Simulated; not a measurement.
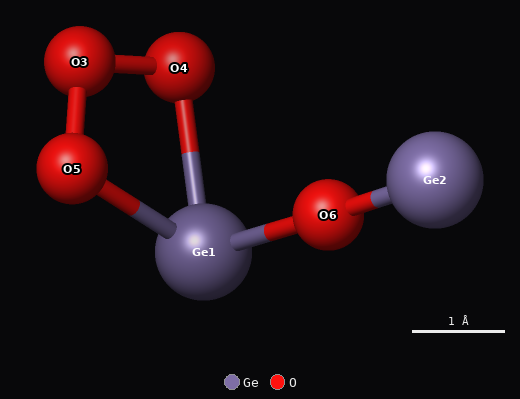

The structure as given in the input (ball-and-stick view, seen at a tilt; atoms are numbered from 1 in the order of the input). Sticks mark near contacts. Bond lengths as drawn: Ge–O 1.69 to 2.06 Å and O–O 1.36 Å.

## Ge₂O₄ (charge +1): single-point calculation

- system: Ge₂O₄, charge +1, multiplicity 2
- method: UKS r2SCAN-D4/def2-TZVP

The geometry comes from this level: PBE-D4/def2-SVP.

The input
```yaml
crystal:
  periodic: [false, false, false]
  atoms:
    - {symbol: Ge, position_ang: [0.227352, -0.590804, 1.196386]}
    - {symbol: Ge, position_ang: [0.261819, -1.862650, -2.234996]}
    - {symbol: O, position_ang: [-0.372120, 1.758867, 0.491292]}
    - {symbol: O, position_ang: [-1.256144, 0.742169, 0.672205]}
    - {symbol: O, position_ang: [0.884675, 1.241229, 0.515627]}
    - {symbol: O, position_ang: [0.254409, -1.288821, -0.640514]}
basis:
  gaussian: {orbitals: def2-TZVP, initial_orbitals: start.molden}
total_charge: 1
magnetization: {spin_polarized: true, initial_magnetization: 1}
hamiltonian: {xc: r2scan, dispersion: d4}
scf: {omitted_lower_state_checks: [starts]}
output: {orbitals: {seedname: orbitals}}
```

Launched with:
```bash
dft run in.yaml --threads 4 --pin off --events-out ev --progress --plain --max-ram 4787MiB
```

Log
```
Functional definition: r2SCAN
  name "r2SCAN"
  cite "Furness, Kaplan, Ning, Perdew & Sun, J. Phys. Chem. Lett. 11, 8208 (2020) doi:10.1021/acs.jpclett.0c02405"
  cite "Furness, Kaplan, Ning, Perdew & Sun, J. Phys. Chem. Lett. 11, 9248 (2020) doi:10.1021/acs.jpclett.0c03077"
  parent r2scan
  parameter k0 = 0.174
  parameter k1 = 0.065
  parameter a1 = 4.9479
  exchange = r2scan_x(k0 = k0, k1 = k1, a1 = a1)
  correlation = r2scan_c
these checks for a lower state are left out or cut short: starts
1320 factors; their error is unknown
mean field evaluation 1: about -121212.4647 eV, gradient 6.6e0 eV
mean field evaluation 2: about -121212.5515 eV, gradient 1.3e-1 eV
mean field evaluation 4: about -121212.5300 eV, gradient 1.1e-3 eV
mean field -121212.53004108 eV, -4454.4783182059 hartree, gradient 2.2e-5 eV, S^2 0.754245; 0 other end points of the search recorded, 0 dependent functions left out
reference -121212.53005215 eV, -4454.4783186126 hartree; 48, 47 occupied and 172, 173 virtual orbitals, 1320 factors
Total energy: -121212.57327108 eV, -4454.4799068792 hartree
Checks for a lower state left out: starts
```

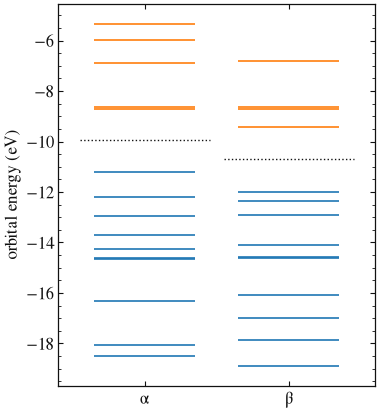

Orbital energies near the frontier for α and β spins; the dotted line parts filled from empty levels, and levels within 0.02 eV of each other stand side by side. α: highest filled −11.20 eV, lowest empty −8.71 eV, 2.49 eV apart; β: highest filled −11.99 eV, lowest empty −9.43 eV, 2.56 eV apart.

Key numbers

```csv
quantity,value
outcome,converged
total energy,−121212.5733 eV
mean-field energy,−121212.5301 eV
dispersion energy,−0.0432 eV
⟨S²⟩,0.754
SCF solution under orbital rotations,stable
HOMO (either spin),−11.20 eV
LUMO (either spin),−9.43 eV
hardware,"4 threads of Arm Neoverse V2, 23 GiB of memory available, shared host"
wall time,9 s (CPU time 34 s)
peak memory,0.42 GiB
```
